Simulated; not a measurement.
# Geometry relaxation, with input and output: LiBi$_{8}$Se$_{12}$ (charge +1) (part 1 of 3)

- system: LiBi$_{8}$Se$_{12}$ (defect cell, 21 atoms in the cell, total charge +1)
- method: DFT r2SCAN, scalar-relativistic, plane waves, PAW, no spin polarisation

The structure derives from a Materials Project entry. It belongs to a series of runs on one base structure; here: Li interstitial, charge +1, atoms relaxed.

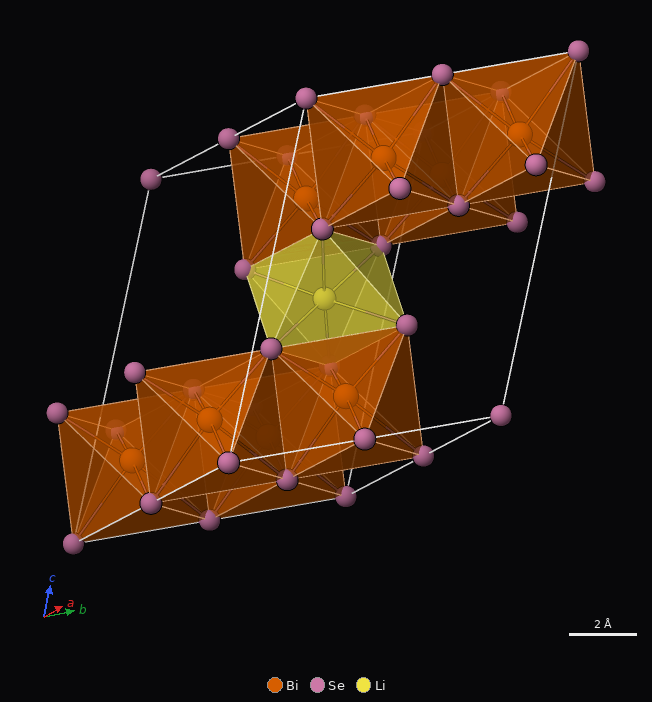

The starting structure (polyhedral view of the cell of the calculation, seen at an oblique angle; polyhedra are completed across the faces of the cell).

The input
```yaml
crystal:
  lattice:
    - [-8.3256630295, 0.0, 0.0]
    - [-4.1628315148, -7.2102356869, 1.2e-09]
    - [-4.1628315148, -2.403411894, 10.0563486828]
  atoms:
    - { symbol: Bi, position: [0.1023379849, 0.1023379849, 0.1929860454] }
    - { symbol: Bi, position: [0.6023379849, 0.1023379849, 0.1929860454] }
    - { symbol: Bi, position: [0.1023379849, 0.6023379849, 0.1929860454] }
    - { symbol: Bi, position: [0.6023379849, 0.6023379849, 0.1929860454] }
    - { symbol: Bi, position: [0.8976620151, 0.8976620151, 0.8070139546] }
    - { symbol: Bi, position: [0.3976620151, 0.8976620151, 0.8070139546] }
    - { symbol: Bi, position: [0.8976620151, 0.3976620151, 0.8070139546] }
    - { symbol: Bi, position: [0.3976620151, 0.3976620151, 0.8070139546] }
    - { symbol: Se, position: [0.0, 0.5, 0.0] }
    - { symbol: Se, position: [0.5, 0.5, 1.0] }
    - { symbol: Se, position: [0.0, 0.0, 0.0] }
    - { symbol: Se, position: [0.5, 0.0, 1.0] }
    - { symbol: Se, position: [0.2823494607, 0.2823494607, 0.652951618] }
    - { symbol: Se, position: [0.7823494607, 0.2823494607, 0.652951618] }
    - { symbol: Se, position: [0.2823494607, 0.7823494607, 0.652951618] }
    - { symbol: Se, position: [0.7823494607, 0.7823494607, 0.652951618] }
    - { symbol: Se, position: [0.7176505393, 0.7176505393, 0.347048382] }
    - { symbol: Se, position: [0.2176505393, 0.7176505393, 0.347048382] }
    - { symbol: Se, position: [0.7176505393, 0.2176505393, 0.347048382] }
    - { symbol: Se, position: [0.2176505393, 0.2176505393, 0.347048382] }
    - { symbol: Li, position: [0.4810841054, 0.5050827024, 0.5002610901] }
total_charge: 1
basis:
  ecutwfc: 500
  xc_grid: 3
kpoints:
  mp_grid: { grid: [2, 2, 2], shift: [0.0, 0.0, 0.0] }
hamiltonian:
  xc: r2scan
scf:
  occupations: { method: gaussian, width: 0.02 }
output:
  forces: true
  stress: false
  eigenvalues: true
  write_density: true
  write_potential: true
  elf: true
  volumetric_format: npy
relax:
  adjacent_minimum: "off"
  f_tol: 0.02
  max_steps: 60
```

Hardware: 4 threads of Arm Neoverse V2, 24 GiB of memory available, shared host.

Launched with:
```bash
dft run input.yaml --threads 4 --pin off --max-ram 10240MiB --backend cpu --events-out ev --progress --plain --runs-dir out
```

Output
```
Engine: dft, aarch64-unknown-linux-gnu
Pseudopotentials: kind: paw
Pseudopotential: Bi, paw, valence charge 15, recommended cutoff 500 eV (meta_gga), Bi.paw
Pseudopotential: Se, paw, valence charge 16, recommended cutoff 500 eV (meta_gga), Se.paw
Pseudopotential: Li, paw, valence charge 3, recommended cutoff 500 eV (meta_gga), Li.paw
Functional definition: r2SCAN
  parameter k0 = 0.174
  parameter k1 = 0.065
  parameter a1 = 4.9479
  exchange = r2scan_x(k0 = k0, k1 = k1, a1 = a1)
  correlation = r2scan_c
Crystal: 21 atoms, lattice volume = 603.683 Å³
Basis set: ecut = 500 eV, 15361 PW (Γ), exchange–correlation on 192×192×270 points (27 copies of the dense FFT grid, shifted against one another)
Bands: 189, of which v1, the nominal top of the filled ones, is band 157 counted from 1 (156 counted from 0)
Symmetry: 1 space group operations
Space group: P1 (ITA 1), of the structure as read, at distance tolerance 8.5e-5 Å
k-points: 8
Non-local potential: Bi, projectors of the file, l = 0: 2, l = 1: 2, l = 2: 2, l = 3: 2
Non-local potential: Se, projectors of the file, l = 0: 2, l = 1: 2, l = 2: 3, l = 3: 1
Non-local potential: Li, projectors of the file, l = 0: 3, l = 1: 2, l = 2: 1
PAW form: soft (Blöchl's): semilocal exchange-correlation on the pseudo side does not see the compensation charge
PAW frozen core: Bi, regenerated for the run's functional (the file was generated under x = pbe(κ = 0.804, μ = 0.2195149727645171), c = pbe(β = 0.06672455060314922))
PAW frozen core: Se, regenerated for the run's functional (the file was generated under x = pbe(κ = 0.804, μ = 0.2195149727645171), c = pbe(β = 0.06672455060314922))
PAW one-centre angular grid: Bi, 590 points (default); XC on 160 Gauss nodes
PAW one-centre angular grid: Se, 590 points (default); XC on 160 Gauss nodes
PAW one-centre angular grid: Li, 302 points (default); XC on 327 of its mesh's 2665 points in the sphere
Initial density: superposition of atomic densities (neutral atoms scaled as one to the charged cell's electrons: chi_scale 0, normalization atom), corrected by the library's trained network
Initial wavefunctions: pseudopotential atomic-orbital guess
Functional: x = r2scan, c = r2scan; τ floored in thin density (d = 2e-4 eV/Å³)
SCF iter   1: F=—  HF=-165250.038524 eV  |F-HF|=—  |Δ(HF+E_count)|=         —  Δρ=9.68e-3  dr2=7.87e-1  dr2_τ=5.81e-2  ethr=1.77e-3  ⟨swp⟩=6.0  Hψ=5818  notcnv=0  defer=46
preconditioner: auto → Resta (q_TF=auto, 2.447 Å⁻¹)  ε∞=3.6  [insulator: Δε(μ)=0.901 eV  Ē_g=9.827 eV  σ=0.020 eV  W_gap=1.00  n_scr=150 (ndim 8)  ℏωp=16.0 eV  f_vac=0.060  D(μ)=0.00/eV (n_scr^D=0)  ε∞_Penn≈3.6]
SCF iter   2: F=—  HF=-165249.855281 eV  |F-HF|=—  |Δ(HF+E_count)|=   1.83e-1  Δρ=4.56e-3  dr2=1.42e-1  dr2_τ=4.65e-3  ethr=2.51e-4  ⟨swp⟩=2.5  Hψ=2610  notcnv=0  defer=210
SCF iter   3: F=—  HF=-165249.813407 eV  |F-HF|=—  |Δ(HF+E_count)|=   4.19e-2  Δρ=1.46e-3  dr2=1.54e-2  dr2_τ=2.82e-4  ethr=4.54e-5  ⟨swp⟩=3.0  Hψ=2355  notcnv=0  defer=210
SCF iter   4: F=—  HF=-165249.810295 eV  |F-HF|=—  |Δ(HF+E_count)|=   3.11e-3  Δρ=4.64e-4  dr2=1.52e-3  dr2_τ=3.15e-5  ethr=4.91e-6  ⟨swp⟩=2.5  Hψ=2324  notcnv=0  defer=210
SCF iter   5: F=—  HF=-165249.810623 eV  |F-HF|=—  |Δ(HF+E_count)|=   3.27e-4  Δρ=1.91e-4  dr2=1.10e-3  dr2_τ=1.67e-5  ethr=4.83e-7  ⟨swp⟩=2.0  Hψ=1592  notcnv=0  defer=210
SCF iter   6: F=—  HF=-165249.810530 eV  |F-HF|=—  |Δ(HF+E_count)|=   9.26e-5  Δρ=6.72e-5  dr2=2.92e-5  dr2_τ=6.17e-7  ethr=3.49e-7  ⟨swp⟩=2.0  Hψ=1548  notcnv=0  defer=210
SCF iter   7: F=-165249.810535 eV  HF=-165249.810537 eV  |F-HF|=1.86e-6  |Δ(HF+E_count)|=   6.85e-6  Δρ=1.83e-5  dr2=2.76e-6  dr2_τ=1.26e-7  ethr=3.18e-9  ⟨swp⟩=18.1  Hψ=16365  notcnv=0
SCF 1 converged in 7 iterations: F = -165249.810535 eV  dr2 = 2.76e-6
  greatest PAW one-centre occupation: 1.000 electrons in one spin orbital (limit 2), on the Se atom at site 15 (counted from 0), in its partial waves of l = 2
relax step   1: F+E_penalty+E_count = -165249.81053497 eV  Δ(F+E_penalty+E_count) = +0.000e0 eV  max|allowed force component| = 7.343e-1 eV/Å  Δτ_max = 0.0000 Å  (7 SCF iters, dr2 threshold 1.00e-5 eV, accepted)
Initial density: handed on by an earlier stage of this run
Initial wavefunctions: those handed on with the density
iter 1 solved again at ethr=8.41e-5 eV; its pass at ethr=3.10e-3 eV (dr2=2.64e-1 eV) is discarded
SCF iter   1: F=—  HF=-165248.472626 eV  |F-HF|=—  |Δ(HF+E_count)|=         —  Δρ=6.81e-3  dr2=2.73e-1  dr2_τ=2.90e0  ethr=8.41e-5  ⟨swp⟩=2.0  Hψ=5500  notcnv=0  defer=220
preconditioner: auto → Resta (q_TF=auto, 2.447 Å⁻¹)  ε∞=3.7  [insulator: Δε(μ)=0.870 eV  Ē_g=9.810 eV  σ=0.020 eV  W_gap=1.00  n_scr=150 (ndim 8)  ℏωp=16.0 eV  f_vac=0.079  D(μ)=0.00/eV (n_scr^D=0)  ε∞_Penn≈3.7]
SCF iter   2: F=—  HF=-165249.804440 eV  |F-HF|=—  |Δ(HF+E_count)|=    1.33e0  Δρ=2.56e-3  dr2=5.58e-2  dr2_τ=1.85e-3  ethr=8.41e-5  ⟨swp⟩=5.5  Hψ=2598  notcnv=0  defer=220
SCF iter   3: F=—  HF=-165249.802865 eV  |F-HF|=—  |Δ(HF+E_count)|=   1.58e-3  Δρ=1.49e-3  dr2=1.69e-2  dr2_τ=4.47e-4  ethr=1.78e-5  ⟨swp⟩=2.1  Hψ=1675  notcnv=0  defer=220
SCF iter   4: F=—  HF=-165249.807589 eV  |F-HF|=—  |Δ(HF+E_count)|=   4.72e-3  Δρ=5.78e-4  dr2=7.70e-3  dr2_τ=1.39e-4  ethr=5.37e-6  ⟨swp⟩=2.0  Hψ=2046  notcnv=0  defer=220
SCF iter   5: F=—  HF=-165249.806942 eV  |F-HF|=—  |Δ(HF+E_count)|=   6.46e-4  Δρ=1.90e-4  dr2=3.69e-4  dr2_τ=1.35e-5  ethr=2.45e-6  ⟨swp⟩=2.8  Hψ=2215  notcnv=0  defer=220
SCF iter   6: F=-165249.807029 eV  HF=-165249.807021 eV  |F-HF|=7.55e-6  |Δ(HF+E_count)|=   7.89e-5  Δρ=7.36e-5  dr2=3.16e-5  dr2_τ=9.70e-7  ethr=1.07e-8  ⟨swp⟩=16.9  Hψ=15242  notcnv=0
SCF 2 converged in 6 iterations: F = -165249.807029 eV  dr2 = 3.16e-5
  greatest PAW one-centre occupation: 1.000 electrons in one spin orbital (limit 2), on the Se atom at site 19 (counted from 0), in its partial waves of l = 2
relax step   2: F+E_penalty+E_count = -165249.80702879 eV  Δ(F+E_penalty+E_count) = +3.506e-3 eV  max|allowed force component| = 6.558e-1 eV/Å  Δτ_max = 0.1972 Å  (6 SCF iters, dr2 threshold 3.37e-5 eV, rejected (line search))
SCF iter   1: F=—  HF=-165249.208741 eV  |F-HF|=—  |Δ(HF+E_count)|=         —  Δρ=4.14e-3  dr2=1.02e-1  dr2_τ=9.63e-1  ethr=2.59e-4  ⟨swp⟩=4.1  Hψ=3582  notcnv=0  defer=165
preconditioner: auto → Resta (q_TF=auto, 2.447 Å⁻¹)  ε∞=3.7  [insulator: Δε(μ)=0.839 eV  Ē_g=9.798 eV  σ=0.020 eV  W_gap=1.00  n_scr=150 (ndim 8)  ℏωp=16.0 eV  f_vac=0.074  D(μ)=0.00/eV (n_scr^D=0)  ε∞_Penn≈3.7]
SCF iter   2: F=—  HF=-165249.924925 eV  |F-HF|=—  |Δ(HF+E_count)|=   7.16e-1  Δρ=1.33e-3  dr2=3.90e-2  dr2_τ=6.23e-4  ethr=3.26e-5  ⟨swp⟩=3.0  Hψ=2604  notcnv=0  defer=210
SCF iter   3: F=—  HF=-165249.920718 eV  |F-HF|=—  |Δ(HF+E_count)|=   4.21e-3  Δρ=9.87e-4  dr2=7.45e-3  dr2_τ=2.28e-4  ethr=1.24e-5  ⟨swp⟩=2.0  Hψ=1591  notcnv=0  defer=210
SCF iter   4: F=—  HF=-165249.921331 eV  |F-HF|=—  |Δ(HF+E_count)|=   6.12e-4  Δρ=4.55e-4  dr2=2.02e-3  dr2_τ=5.64e-5  ethr=2.37e-6  ⟨swp⟩=2.0  Hψ=1692  notcnv=0  defer=210
SCF iter   5: F=—  HF=-165249.921823 eV  |F-HF|=—  |Δ(HF+E_count)|=   4.93e-4  Δρ=1.32e-4  dr2=2.56e-4  dr2_τ=8.76e-6  ethr=6.44e-7  ⟨swp⟩=2.4  Hψ=2151  notcnv=0  defer=210
SCF iter   6: F=—  HF=-165249.921811 eV  |F-HF|=—  |Δ(HF+E_count)|=   1.22e-5  Δρ=5.38e-5  dr2=1.68e-5  dr2_τ=5.82e-7  ethr=8.17e-8  ⟨swp⟩=2.0  Hψ=2453  notcnv=0  defer=210
SCF iter   7: F=—  HF=-165249.921787 eV  |F-HF|=—  |Δ(HF+E_count)|=   2.40e-5  Δρ=1.51e-5  dr2=2.18e-6  dr2_τ=8.92e-8  ethr=5.36e-9  ⟨swp⟩=2.0  Hψ=2489  notcnv=0  defer=210
SCF iter   8: F=—  HF=-165249.921787 eV  |F-HF|=—  |Δ(HF+E_count)|=   3.86e-7  Δρ=5.35e-6  dr2=3.25e-7  dr2_τ=7.32e-9  ethr=6.95e-10  ⟨swp⟩=2.0  Hψ=2542  notcnv=0  defer=210
SCF iter   9: F=-165249.921787 eV  HF=-165249.921787 eV  |F-HF|=6.58e-9  |Δ(HF+E_count)|=   8.79e-8  Δρ=1.96e-6  dr2=2.98e-8  dr2_τ=1.03e-9  ethr=3.18e-11  ⟨swp⟩=15.2  Hψ=11072  notcnv=0
SCF 3 converged in 9 iterations: F = -165249.921787 eV  dr2 = 2.98e-8
relax step   3: F+E_penalty+E_count = -165249.92178685 eV  Δ(F+E_penalty+E_count) = -1.113e-1 eV  max|allowed force component| = 1.624e-1 eV/Å  Δτ_max = 0.0967 Å  (9 SCF iters, accepted)
SCF iter   1: F=—  HF=-165249.854180 eV  |F-HF|=—  |Δ(HF+E_count)|=         —  Δρ=1.29e-3  dr2=9.09e-3  dr2_τ=9.87e-2  ethr=5.75e-5  ⟨swp⟩=4.8  Hψ=3064  notcnv=0  defer=212
preconditioner: auto → Resta (q_TF=auto, 2.447 Å⁻¹)  ε∞=3.7  [insulator: Δε(μ)=0.864 eV  Ē_g=9.814 eV  σ=0.020 eV  W_gap=1.00  n_scr=150 (ndim 8)  ℏωp=16.0 eV  f_vac=0.077  D(μ)=0.00/eV (n_scr^D=0)  ε∞_Penn≈3.7]
SCF iter   2: F=—  HF=-165249.932130 eV  |F-HF|=—  |Δ(HF+E_count)|=   7.80e-2  Δρ=4.93e-4  dr2=1.40e-3  dr2_τ=4.18e-5  ethr=2.90e-6  ⟨swp⟩=3.1  Hψ=2591  notcnv=0  defer=210
SCF iter   3: F=—  HF=-165249.932203 eV  |F-HF|=—  |Δ(HF+E_count)|=   7.24e-5  Δρ=2.96e-4  dr2=4.61e-4  dr2_τ=1.72e-5  ethr=4.46e-7  ⟨swp⟩=2.0  Hψ=1645  notcnv=0  defer=210
SCF iter   4: F=—  HF=-165249.932387 eV  |F-HF|=—  |Δ(HF+E_count)|=   1.84e-4  Δρ=6.33e-5  dr2=1.03e-4  dr2_τ=2.45e-6  ethr=1.47e-7  ⟨swp⟩=2.0  Hψ=1878  notcnv=0  defer=210
SCF iter   5: F=—  HF=-165249.932381 eV  |F-HF|=—  |Δ(HF+E_count)|=   5.70e-6  Δρ=3.23e-5  dr2=9.72e-6  dr2_τ=2.77e-7  ethr=3.28e-8  ⟨swp⟩=2.0  Hψ=1548  notcnv=0  defer=210
SCF iter   6: F=-165249.932384 eV  HF=-165249.932383 eV  |F-HF|=1.65e-7  |Δ(HF+E_count)|=   2.36e-6  Δρ=1.27e-5  dr2=8.73e-7  dr2_τ=3.26e-8  ethr=5.25e-10  ⟨swp⟩=14.9  Hψ=12260  notcnv=0
SCF 4 converged in 6 iterations: F = -165249.932384 eV  dr2 = 8.73e-7
relax step   4: F+E_penalty+E_count = -165249.93238363 eV  Δ(F+E_penalty+E_count) = -1.060e-2 eV  max|allowed force component| = 3.670e-2 eV/Å  Δτ_max = 0.0390 Å  (6 SCF iters, dr2 threshold 1.65e-6 eV, accepted)
SCF iter   1: F=—  HF=-165249.904454 eV  |F-HF|=—  |Δ(HF+E_count)|=         —  Δρ=1.11e-3  dr2=1.08e-2  dr2_τ=3.04e-2  ethr=2.93e-5  ⟨swp⟩=3.1  Hψ=2706  notcnv=0  defer=210
preconditioner: auto → Resta (q_TF=auto, 2.447 Å⁻¹)  ε∞=3.7  [insulator: Δε(μ)=0.853 eV  Ē_g=9.812 eV  σ=0.020 eV  W_gap=1.00  n_scr=150 (ndim 8)  ℏωp=16.0 eV  f_vac=0.076  D(μ)=0.00/eV (n_scr^D=0)  ε∞_Penn≈3.7]
SCF iter   2: F=—  HF=-165249.935411 eV  |F-HF|=—  |Δ(HF+E_count)|=   3.10e-2  Δρ=5.26e-4  dr2=2.02e-3  dr2_τ=1.25e-4  ethr=3.44e-6  ⟨swp⟩=2.0  Hψ=2566  notcnv=0  defer=210
SCF iter   3: F=—  HF=-165249.935555 eV  |F-HF|=—  |Δ(HF+E_count)|=   1.45e-4  Δρ=2.24e-4  dr2=4.00e-4  dr2_τ=1.28e-5  ethr=6.44e-7  ⟨swp⟩=2.0  Hψ=2078  notcnv=0  defer=210
SCF iter   4: F=—  HF=-165249.935602 eV  |F-HF|=—  |Δ(HF+E_count)|=   4.71e-5  Δρ=7.66e-5  dr2=1.42e-4  dr2_τ=2.90e-6  ethr=1.27e-7  ⟨swp⟩=2.0  Hψ=2429  notcnv=0  defer=210
SCF iter   5: F=—  HF=-165249.935630 eV  |F-HF|=—  |Δ(HF+E_count)|=   2.78e-5  Δρ=3.36e-5  dr2=1.28e-5  dr2_τ=4.98e-7  ethr=4.53e-8  ⟨swp⟩=2.0  Hψ=1542  notcnv=0  defer=210
SCF iter   6: F=—  HF=-165249.935594 eV  |F-HF|=—  |Δ(HF+E_count)|=   3.64e-5  Δρ=1.28e-5  dr2=9.38e-7  dr2_τ=6.15e-8  ethr=4.07e-9  ⟨swp⟩=2.0  Hψ=2430  notcnv=0  defer=210
SCF iter   7: F=—  HF=-165249.935595 eV  |F-HF|=—  |Δ(HF+E_count)|=   7.26e-7  Δρ=4.75e-6  dr2=1.88e-7  dr2_τ=1.05e-8  ethr=2.99e-10  ⟨swp⟩=2.0  Hψ=2534  notcnv=0  defer=210
SCF iter   8: F=-165249.935595 eV  HF=-165249.935595 eV  |F-HF|=9.20e-9  |Δ(HF+E_count)|=   6.22e-8  Δρ=1.32e-6  dr2=9.19e-9  dr2_τ=4.14e-10  ethr=3.18e-11  ⟨swp⟩=15.0  Hψ=11291  notcnv=0
SCF 5 converged in 8 iterations: F = -165249.935595 eV  dr2 = 9.19e-9
relax step   5: F+E_penalty+E_count = -165249.93559462 eV  Δ(F+E_penalty+E_count) = -3.211e-3 eV  max|allowed force component| = 1.095e-2 eV/Å  Δτ_max = 0.0749 Å  (8 SCF iters, accepted)
iter 1 solved again at ethr=2.94e-12 eV; its pass at ethr=3.10e-3 eV (dr2=9.23e-9 eV) is discarded
SCF iter   1: F=—  HF=-165249.935595 eV  |F-HF|=—  |Δ(HF+E_count)|=         —  Δρ=1.32e-6  dr2=9.19e-9  dr2_τ=4.14e-10  ethr=2.94e-12  ⟨swp⟩=2.0  Hψ=4266  notcnv=0
preconditioner: auto → Resta (q_TF=auto, 2.447 Å⁻¹)  ε∞=3.7  [insulator: Δε(μ)=0.855 eV  Ē_g=9.810 eV  σ=0.020 eV  W_gap=1.00  n_scr=150 (ndim 8)  ℏωp=16.0 eV  f_vac=0.076  D(μ)=0.00/eV (n_scr^D=0)  ε∞_Penn≈3.7]
SCF iter   2: F=-165249.935595 eV  HF=-165249.935595 eV  |F-HF|=4.71e-9  |Δ(HF+E_count)|=   6.64e-9  Δρ=8.04e-7  dr2=3.64e-9  dr2_τ=1.01e-10  ethr=2.93e-12  ⟨swp⟩=7.0  Hψ=8150  notcnv=0
SCF 6 converged in 2 iterations: F = -165249.935595 eV  dr2 = 3.64e-9
```

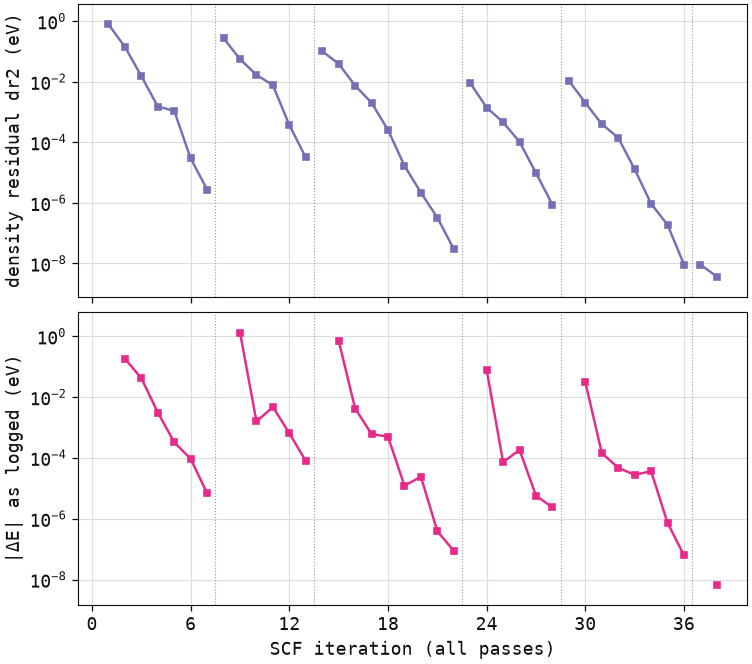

Convergence of the self-consistent field: density residual dr2 and size of the energy change against the SCF iteration. Dotted lines part the SCF passes that the log prints in full.
